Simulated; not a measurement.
# Angle-resolved view of the (110) face of fcc Al (12-atom slab)

How far below the vacuum do the levels of the (110) face of fcc Al (12-atom slab) lie, and where along the normal do they sit?

From the literature, measured:
- Work function, clean Al(110): 4.28 eV (quoted literature experimental value). Quoted in “Microstructure, Corrosion and Mechanical Properties of TiC Particles/Al-5Mg Composite Fillers for Tungsten Arc Welding of 5083 Aluminum Alloy”, 2019, pmc:6766326.

Method: DFT, PBEsol, plane-wave PAW, default files, scalar-relativistic.

### Step 1. The starting structure

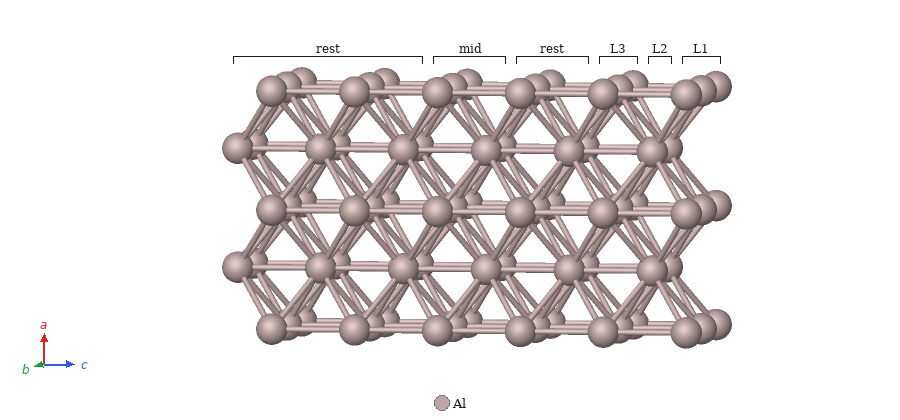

The starting structure, seen from the side, with the c axis across the page (aluminium light grey). 2×2×1 cells are drawn. Some periodic images of atoms are drawn too.

The cell holds 12 atoms: 12 Al. Cell: a = 4.050 Å, b = 2.864 Å, c = 31.749 Å, α = 90.0°, β = 90.0°, γ = 90.0°. It derives from Al. How the cell was made: stoichiometric; both faces alike. Regions: L1, 1 atom (1 Al); L2, 1 atom (1 Al); L3, 1 atom (1 Al); mid, 2 atoms (2 Al); rest, 7 atoms (7 Al). Vacuum lies along c.

### Step 2. Relaxing the atoms

The cut or typed positions aren't at rest, and spectra shift with geometry, so the relaxation comes first. 4 atoms are held to stand for the bulk.

input.yaml reads:

```yaml
crystal:
  lattice:
    - [4.04961, 0.0, 0.0]
    - [0.0, 2.8635066922, 0.0]
    - [0.0, 0.0, 31.7492868069]
  atoms:
    - { symbol: Al, position: [1.0, 0.0, 0.748025836] }
    - { symbol: Al, position: [0.5, 0.5, 0.702930229] }
    - { symbol: Al, position: [1.0, 0.0, 0.657834623] }
    - { symbol: Al, position: [0.5, 0.5, 0.612739016] }
    - { symbol: Al, position: [1.0, 0.0, 0.56764341] }
    - { symbol: Al, position: [0.5, 0.5, 0.522547803] }
    - { symbol: Al, position: [1.0, 0.0, 0.477452197] }
    - { symbol: Al, position: [0.5, 0.5, 0.43235659] }
    - { symbol: Al, position: [1.0, 0.0, 0.387260984] }
    - { symbol: Al, position: [0.5, 0.5, 0.342165377] }
    - { symbol: Al, position: [1.0, 0.0, 0.297069771] }
    - { symbol: Al, position: [0.5, 0.5, 0.251974164] }
kpoints:
  mp_grid: { grid: [8, 10, 1] }
scf:
  occupations: { method: fermi_dirac, width: 0.05 }
  n_extra_bands: 11
hamiltonian:
  xc: pbesol
  pseudopotentials: { kind: paw }
output:
  forces: true
  write_potential: true
  volumetric_format: []
relax:
  f_tol: 0.03
  max_steps: 45
  constraints: [{ sites: [4, 5, 6, 7] }]
```

Started as:

```
$ dft run input.yaml --threads 4 --pin off --max-ram 10240MiB --backend cpu --events-out ev --progress --plain --runs-dir out
```

Numbers of over 12 decimals in the logs are rounded to 6 here.

Output:

```text
scf.n_extra_bands = 11 over 18 filled bands (N_el = 36.0): the run solves 29 bands
Engine: dft, x86_64-unknown-linux-gnu
Pseudopotentials: kind: paw
Pseudopotential: Al, paw, valence charge 3, recommended cutoff 420 eV (normal), Al.paw
Functional definition: PBEsol
  exchange = pbesol_x
  correlation = pbesol_c
Crystal: 12 atoms, lattice volume = 368.167 Å³
Basis set: ecut = 420 eV, 7227 PW (Γ), exchange–correlation on 60×40×432 points (8 copies of the dense FFT grid, shifted against one another)
Bands: 29, of which v1, the nominal top of the filled ones, is band 18 counted from 1 (17 counted from 0)
Symmetry: 8 space group operations
Space group: Pmmn (ITA 59), of the structure as read, at distance tolerance 7.2e-5 Å
k-points: 30 of 80
Non-local potential: Al, projectors of the file, l = 0: 2, l = 1: 2, l = 2: 1
PAW form: soft (Blöchl's): semilocal exchange-correlation on the pseudo side does not see the compensation charge
PAW frozen core: Al, regenerated for the run's functional, and the local potential with it (the file was generated under x = pbe(κ = 0.804, μ = 0.219515), c = pbe(β = 0.066725))
PAW one-centre angular grid: Al, 110 points (default); XC on 64 Gauss nodes
Initial density: superposition of atomic densities (neutral atoms: chi_scale 0, normalization atom), corrected by the library's trained network
Initial wavefunctions: pseudopotential atomic-orbital guess
Functional: x = pbesol(κ = 0.804, μ = 0.123457), c = pbesol(β = 0.046)
SCF iter   1: F=—  HF=-6292.843627 eV  |F-HF|=—  |Δ(HF+E_count)|=         —  Δρ=1.23e-3  dr2=2.32e-2  ethr=1.77e-3  ⟨swp⟩=11.1  Hψ=5932  notcnv=0  defer=16
preconditioner: auto → LDOS  [metal: Δε(μ)=0.031 eV  Ē_g=6.373 eV  σ=0.050 eV  W_gap=0.15  n_scr=40 (ndim 8)  ℏωp=11.6 eV  f_vac=0.371  D(μ)=6.25/eV (n_scr^D=34)  β→1.0]
SCF iter   2: F=—  HF=-6292.843593 eV  |F-HF|=—  |Δ(HF+E_count)|=   3.34e-5  Δρ=4.16e-4  dr2=1.32e-3  ethr=6.44e-5  ⟨swp⟩=2.9  Hψ=1780  notcnv=0  defer=52
SCF iter   3: F=—  HF=-6292.843754 eV  |F-HF|=—  |Δ(HF+E_count)|=   1.60e-4  Δρ=1.38e-4  dr2=3.73e-4  ethr=3.68e-6  ⟨swp⟩=2.2  Hψ=1383  notcnv=0  defer=52
iter 4 did not close the SCF: its close was put off for the readings that it lacked (scf_convergence_deferred on its scf_iter line)
SCF iter   4: F=-6292.843722 eV  HF=-6292.843732 eV  |F-HF|=9.42e-6  |Δ(HF+E_count)|=   2.19e-5  Δρ=3.74e-5  dr2=1.88e-5  ethr=1.04e-6  ⟨swp⟩=2.2  Hψ=1192  notcnv=0  defer=52
iter 5 did not close the SCF: its close was put off for the readings that it lacked (scf_convergence_deferred on its scf_iter line)
SCF iter   5: F=-6292.843732 eV  HF=-6292.843732 eV  |F-HF|=2.39e-7  |Δ(HF+E_count)|=   5.86e-7  Δρ=7.57e-6  dr2=8.24e-7  ethr=5.21e-8  ⟨swp⟩=2.4  Hψ=1333  notcnv=0  defer=52
SCF iter   6: F=-6292.843732 eV  HF=-6292.843732 eV  |F-HF|=3.80e-9  |Δ(HF+E_count)|=   2.04e-7  Δρ=1.95e-6  dr2=3.39e-8  ethr=2.29e-9  ⟨swp⟩=9.5  Hψ=6789  notcnv=0
SCF 1 converged in 6 iterations: F = -6292.843732 eV  dr2 = 3.39e-8
  greatest PAW one-centre occupation: 0.485 electrons in one spin orbital (limit 2), on the Al atom at site 11 (counted from 0), in its partial waves of l = 0
relax step   1: F+E_penalty+E_count = -6292.84373247 eV  Δ(F+E_penalty+E_count) = +0.000e0 eV  max|allowed force component| = 3.272e-1 eV/Å  Δτ_max = 0.0000 Å  (6 SCF iters, dr2 threshold 2.25e-5 eV, accepted)
Initial density: handed on by an earlier stage of this run
Initial wavefunctions: those handed on with the density
iter 1 solved again at ethr=2.00e-4 eV; its pass at ethr=3.10e-3 eV (dr2=7.20e-2 eV) is discarded
SCF iter   1: F=—  HF=-6292.902891 eV  |F-HF|=—  |Δ(HF+E_count)|=         —  Δρ=1.75e-3  dr2=9.76e-2  ethr=2.00e-4  ⟨swp⟩=2.2  Hψ=4040  notcnv=0  defer=61
eigensolver tolerance schedule calibrated: the retry pair's looser diagonalisation under-reported the residual by θ = 0.26 (0.22/decade); ethr = c·dr2/N_el runs at the constant in force after the calibration composes with the one it found (an armed cap, an earlier calibration), c = 2.1e-2
preconditioner: auto → LDOS  [metal: Δε(μ)=0.043 eV  Ē_g=6.420 eV  σ=0.050 eV  W_gap=0.21  n_scr=40 (ndim 8)  ℏωp=11.6 eV  f_vac=0.376  D(μ)=5.74/eV (n_scr^D=30)  β→1.0]
SCF iter   2: F=—  HF=-6292.893514 eV  |F-HF|=—  |Δ(HF+E_count)|=   9.38e-3  Δρ=9.25e-4  dr2=7.23e-3  ethr=5.58e-5  ⟨swp⟩=2.4  Hψ=1661  notcnv=0  defer=61
SCF iter   3: F=—  HF=-6292.892596 eV  |F-HF|=—  |Δ(HF+E_count)|=   9.18e-4  Δρ=1.85e-4  dr2=1.17e-3  ethr=4.14e-6  ⟨swp⟩=2.5  Hψ=1607  notcnv=0  defer=61
SCF iter   4: F=—  HF=-6292.892585 eV  |F-HF|=—  |Δ(HF+E_count)|=   1.09e-5  Δρ=4.20e-5  dr2=6.94e-5  ethr=6.66e-7  ⟨swp⟩=2.5  Hψ=1458  notcnv=0  defer=61
SCF iter   5: F=-6292.892579 eV  HF=-6292.892581 eV  |F-HF|=1.53e-6  |Δ(HF+E_count)|=   4.02e-6  Δρ=8.53e-6  dr2=2.11e-6  ethr=3.83e-9  ⟨swp⟩=12.5  Hψ=7357  notcnv=0
SCF 2 converged in 5 iterations: F = -6292.892579 eV  dr2 = 2.11e-6
  Residual-converged pass: ⟨swp⟩=1.1  Hψ=993  notcnv=0  max |occ|·‖R‖ = 7.1e-9 eV (tolerance 1.0e-8 eV)  dr2=2.11e-6  dr2_onsite=3.79e-9  max |Δocc| = 3.6e-10
  greatest PAW one-centre occupation: 0.479 electrons in one spin orbital (limit 2), on the Al atom at site 11 (counted from 0), in its partial waves of l = 0
relax step   2: F+E_penalty+E_count = -6292.89257942 eV  Δ(F+E_penalty+E_count) = -4.885e-2 eV  max|allowed force component| = 8.180e-2 eV/Å  Δτ_max = 0.1167 Å  (5 SCF iters, dr2 threshold 6.69e-6 eV, accepted)
SCF iter   1: F=—  HF=-6292.895018 eV  |F-HF|=—  |Δ(HF+E_count)|=         —  Δρ=4.09e-4  dr2=3.92e-3  ethr=9.80e-5  ⟨swp⟩=2.1  Hψ=2101  notcnv=0  defer=68
preconditioner: auto → LDOS  [metal: Δε(μ)=0.045 eV  Ē_g=6.410 eV  σ=0.050 eV  W_gap=0.22  n_scr=40 (ndim 8)  ℏωp=11.6 eV  f_vac=0.375  D(μ)=6.08/eV (n_scr^D=30)  β→1.0]
SCF iter   2: F=—  HF=-6292.894330 eV  |F-HF|=—  |Δ(HF+E_count)|=   6.87e-4  Δρ=1.84e-4  dr2=3.30e-4  ethr=1.09e-5  ⟨swp⟩=2.6  Hψ=1538  notcnv=0  defer=68
SCF iter   3: F=—  HF=-6292.894331 eV  |F-HF|=—  |Δ(HF+E_count)|=   6.38e-7  Δρ=3.68e-5  dr2=3.42e-5  ethr=9.18e-7  ⟨swp⟩=2.4  Hψ=1383  notcnv=0  defer=68
SCF iter   4: F=—  HF=-6292.894445 eV  |F-HF|=—  |Δ(HF+E_count)|=   1.14e-4  Δρ=1.15e-5  dr2=3.69e-6  ethr=9.49e-8  ⟨swp⟩=2.1  Hψ=1231  notcnv=0  defer=68
SCF iter   5: F=-6292.894444 eV  HF=-6292.894444 eV  |F-HF|=4.34e-8  |Δ(HF+E_count)|=   3.47e-7  Δρ=1.84e-6  dr2=7.61e-8  ethr=2.78e-10  ⟨swp⟩=10.2  Hψ=6990  notcnv=0
SCF 3 converged in 5 iterations: F = -6292.894444 eV  dr2 = 7.61e-8
relax step   3: F+E_penalty+E_count = -6292.89444418 eV  Δ(F+E_penalty+E_count) = -1.865e-3 eV  max|allowed force component| = 1.814e-2 eV/Å  Δτ_max = 0.0169 Å  (5 SCF iters, accepted)
NSCF: frozen V_eff on 30 k-points
the search or the solves at the SCF's close seem to have found levels that the self-consistency loop had missed (the run counts 1). By its estimate they hold under 1e-12 electrons; where the run keeps them, the occupations were computed again with them
WARN: The input density's exchange-correlation potential varies sharply where the density is thin. Do not read a vacuum level from v_tot or v_xc, or from such a field of the output density. On a cell that repeats whose density bears no net charge and no dipole along the vacuum's axis use v_es (v_loc + v_h of the components); under efield.dipole_correction with no amplitude use v_es + v_field, which holds any external [...]
SCF converged after 5 iterations
Free energy (F): -6292.894444 eV
Harris-Foulkes:  -6292.894444 eV  (|F-HF|=4.34e-8)
Internal energy: -6292.845081 eV  (E = F + TS)
E sigma→0 (E₀):  -6292.869762 eV
Entropy (-TS):   -0.049364 eV (-4.114 meV/atom)
Fermi energy:    2.434018 eV
--- Per-component energies (eV) ---
  E_band       = -67.938996
  E_kinetic    = 267.233005
  E_local      = -11175.137453  (includes V_loc(G=0)·N_el)
  E_nonlocal   = 125.292621
  E_hartree    = 5551.050434
  E_xc         = -468.527847
  E_vxc        = -344.231340  (∫ρ·V_xc dr)
  E_paw        = -5456.265440  (= ΣΔE_a)
  E_vpaw       = -43.186871  (= ΣTr[D̂ρ^β])
  E_aug_tail   = -0.000030  (compensation charges beyond the density's cutoff)
  E_ewald      = 4863.279961
  E_core_change = 0.229668  (= ΣΔE_core)
  E_smearing   = -0.049364  (= −TS)
  E_closure    = 0.000000  (closes the sum)
  Σ components = -6292.894444   (vs F -6292.894444, Δ=0.00e0)
--- Forces (eV/Å), atoms counted from 1 ---
  atom   1  Al     0.00000000     0.00000000    -0.00386535
  atom   2  Al     0.00000000     0.00000000    -0.01193812
  atom   3  Al     0.00000000     0.00000000     0.01814207
  atom   4  Al     0.00000000     0.00000000     0.01504621
  atom   5  Al     0.00000000     0.00000000    -0.08078550
  atom   6  Al     0.00000000     0.00000000    -0.02071000
  atom   7  Al     0.00000000     0.00000000     0.02071000
  atom   8  Al     0.00000000     0.00000000     0.08078550
  atom   9  Al     0.00000000     0.00000000    -0.01504621
  atom  10  Al     0.00000000     0.00000000    -0.01814207
  atom  11  Al     0.00000000     0.00000000     0.01193812
  atom  12  Al     0.00000000     0.00000000     0.00386535
  max |Σ_I F_I| component: 8.67e-19 eV/Å
--- Band table (eV; the first three rows and the last of 30) ---
  k-point 0: bands = [... 14 lower, 1.1362, 1.2157, 1.7937, 1.9973, 2.3991, 2.9033, 3.1776, 3.5590, ... 7 higher]
  k-point 1: bands = [... 14 lower, 1.2942, 1.3880, 1.9615, 2.1622, 2.5566, 3.0380, 3.3427, 3.7142, ... 7 higher]
  k-point 2: bands = [... 14 lower, 1.7536, 1.8555, 2.4080, 2.5343, 2.5760, 2.6570, 3.1602, 3.6306, ... 7 higher]
  k-point 29: bands = [... 14 lower, -0.2679, -0.2679, 0.3087, 0.3087, 0.6744, 0.6744, 1.3457, 1.3457, ... 7 higher]
--- Relaxed structure (3 steps of the walk, 3 accepted, 0 SCFs on fresh bases) ---
  F+E_penalty+E_count = -6292.89444418 eV   max|allowed force component| = 1.814e-2 eV/Å
  atoms:
    - { symbol: Al, position: [1.0, 0.0, 0.744420] }
    - { symbol: Al, position: [0.5, 0.5, 0.704384] }
    - { symbol: Al, position: [1.0, 0.0, 0.657151] }
    - { symbol: Al, position: [0.5, 0.5, 0.613178] }
    - { symbol: Al, position: [1.0, 0.0, 0.56764341] }
    - { symbol: Al, position: [0.5, 0.5, 0.522547803] }
    - { symbol: Al, position: [1.0, 0.0, 0.477452197] }
    - { symbol: Al, position: [0.5, 0.5, 0.43235659] }
    - { symbol: Al, position: [1.0, 0, 0.386822] }
    - { symbol: Al, position: [0.5, 0.5, 0.342849] }
    - { symbol: Al, position: [1.0, 0, 0.295616] }
    - { symbol: Al, position: [0.5, 0.5, 0.255580] }
```

Run time: 30 s. Hardware: 4 threads of AMD EPYC 7R13 (Zen 3), shared host; peak memory 0.88 GiB; 1.7 min of CPU time.

Step by step:

```tsv
step	energy less that of the first step (eV)	largest force component (eV/Å)
1	0.0000	0.3272
2	-0.0488	0.0818
3	-0.0507	0.0181
```

The run keeps the 8 symmetry operations that it works with, so distortions that break them were not tested.

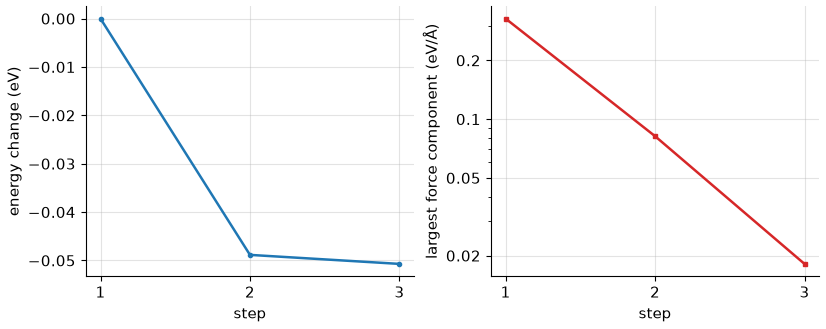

Energy and largest force along the relaxation.

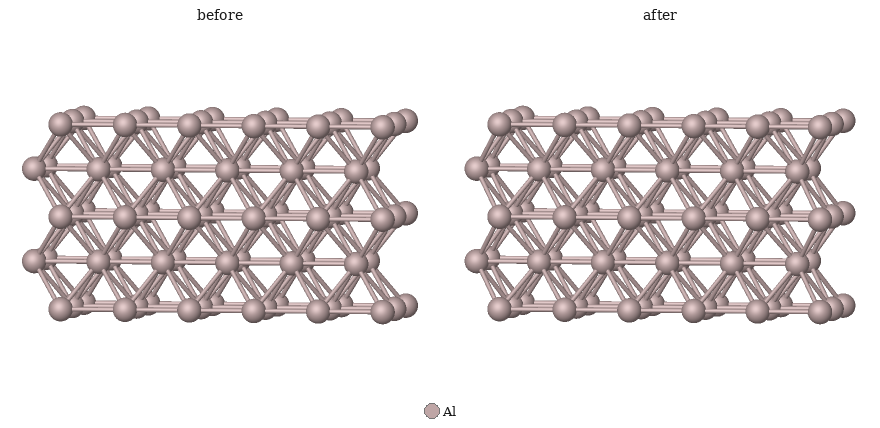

Before and after, at one scale.

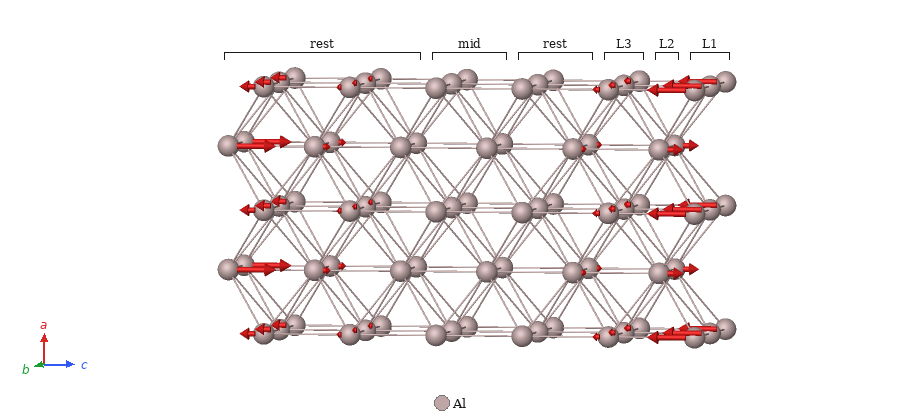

Displacements in the relaxation, exaggerated; the longest in the cell stands for 0.11 Å. 2×2×1 cells are drawn. Some periodic images of atoms are drawn too.

The atoms that moved most (Å):

```tsv
atom	dx	dy	dz	length
Al1	0.000	0.000	-0.114	0.114
Al12	0.000	0.000	0.114	0.114
Al2	0.000	0.000	0.046	0.046
Al11	0.000	0.000	-0.046	0.046
Al3	0.000	0.000	-0.022	0.022
Al10	0.000	0.000	0.022	0.022
Al4	0.000	0.000	0.014	0.014
Al9	0.000	0.000	-0.014	0.014
```

Numbers from this step:

- free energy: -6292.8944 eV
- energy at zero smearing: -6292.8698 eV
- smearing term TS: 0.04936 eV
- Fermi energy: 2.434 eV
- symmetry operations: 8
- work function, upper face: 4.060 eV
- work function, lower face: 4.060 eV

The relaxation ends 4.2 meV an atom lower, with a largest force component of 0.018 eV/Å on the free atoms.

(Part 1 of 3 ends here.)

[Logs are printed without paths, hosts, clocks, repeated set-up lines and the standing remarks that a program may print on its own settings, such as how far it seeks lower states.]

[Hosts, paths, dates, database ids (printed as entryN), source tags and the programs' standing remarks are cut or masked in the printed files.]

[Maps of the electrostatic potential energy from the program leave out the sawtooth potential of an applied field or a dipole correction, so their vacuum need not be flat; work functions include it.]
